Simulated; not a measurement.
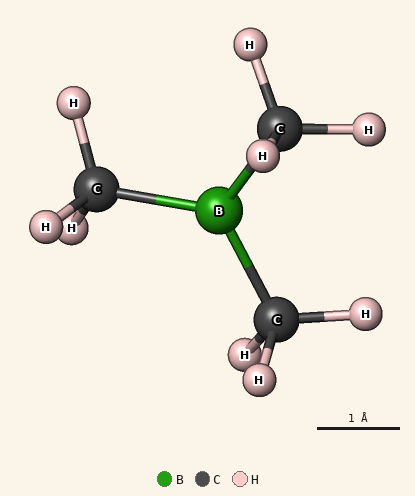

Figure 1. The structure as given in the input (ball-and-stick view, seen at a tilt). Bond lengths as drawn: B–C 1.57 Å and C–H 1.09 to 1.10 Å.

## Single-point calculation, with input and output: C3H9B

System: C3H9B.
Method: RKS wB97X-V/def2-TZVPP.

The geometry comes from this level: PBE0-D4/def2-TZVP.

**Input**
```yaml
crystal:
  periodic: [false, false, false]
  atoms:
    - {symbol: B, position_ang: [-0.146399, -0.294513, -0.026115]}
    - {symbol: C, position_ang: [1.187900, -0.442691, 0.788152]}
    - {symbol: C, position_ang: [-0.147411, -0.533274, -1.578184]}
    - {symbol: C, position_ang: [-1.503599, -0.064069, 0.729412]}
    - {symbol: H, position_ang: [2.088523, -0.202180, 0.217994]}
    - {symbol: H, position_ang: [1.198902, 0.108214, 1.731788]}
    - {symbol: H, position_ang: [1.276493, -1.506013, 1.058415]}
    - {symbol: H, position_ang: [-0.307719, -1.611253, -1.732157]}
    - {symbol: H, position_ang: [-0.962092, -0.031456, -2.106076]}
    - {symbol: H, position_ang: [0.800430, -0.297457, -2.068007]}
    - {symbol: H, position_ang: [-1.402365, 0.461480, 1.682021]}
    - {symbol: H, position_ang: [-1.902515, -1.060329, 0.973903]}
    - {symbol: H, position_ang: [-2.272012, 0.425518, 0.126029]}
basis:
  gaussian: {orbitals: def2-TZVPP}
hamiltonian: {xc: {name: wB97X-V}}
```

Run on 8 threads of Arm Neoverse V1, 23 GiB of memory available, shared host.

Command:
```bash
dft run in.yaml --threads 8 --pin off --events-out ev --progress --plain --max-ram 19148MiB
```

**What the program printed**
```
Functional definition: wB97X-V
  name "wB97X-V"
  cite "Mardirossian & Head-Gordon, Phys. Chem. Chem. Phys. 16, 9904 (2014) doi:10.1039/C3CP54374A"
  cite "Becke, J. Chem. Phys. 107, 8554 (1997) doi:10.1063/1.475007"
  cite "Vydrov & Van Voorhis, J. Chem. Phys. 133, 244103 (2010) doi:10.1063/1.3521275"
  parameter omega = 0.3/bohr
  parameter cx = 0.167
  parameter cx1 = 0.603
  parameter cx2 = 1.194
  parameter css0 = 0.556
  parameter css1 = -0.257
  parameter cos0 = 1.219
  parameter cos1 = -1.850
  parameter b = 6.0
  parameter c = 0.01
  exchange = spin_sum(e_x_unif_sr(omega)*poly(b97_u_x, 1 - cx, cx1, cx2)) + cx*exact_x_sr(omega) + exact_x_lr(omega)
  correlation = spin_sum(e_c_pw_same_spin*poly(b97_u_same, css0, css1))
      + integral(e_c_pw_opposite_spin*poly(b97_u_opposite, cos0, cos1)) + vv10(b, c)
1240 factors; their error is unknown
352 factors; integrals over basis functions are off by at most 9.7e-6 eV
mean field evaluation 1: about -3928.8915 eV, gradient 5.3e1 eV
mean field evaluation 2: about -3932.4537 eV, gradient 3.5e1 eV
mean field evaluation 4: about -3935.2051 eV, gradient 5.8e-1 eV
mean field evaluation 8: about -3935.1915 eV, gradient 5.5e-1 eV
mean field -3935.19191122 eV, -144.6156353685 hartree, gradient 4.3e-5 eV, S^2 0.000000; 0 other end points of the search recorded, 0 dependent functions left out
reference -3935.19190913 eV, -144.6156352918 hartree; 16, 16 occupied and 234, 234 virtual orbitals, 1240 factors
Total energy: -3935.19190913 eV, -144.6156352918 hartree
```

**Results in brief**

| quantity | value |
| --- | --- |
| outcome | converged |
| total energy | −3935.1919 eV |
| SCF solution under orbital rotations | stable |
| wall time | 3.2 s (CPU time 22 s) |
| peak memory | 0.66 GiB |
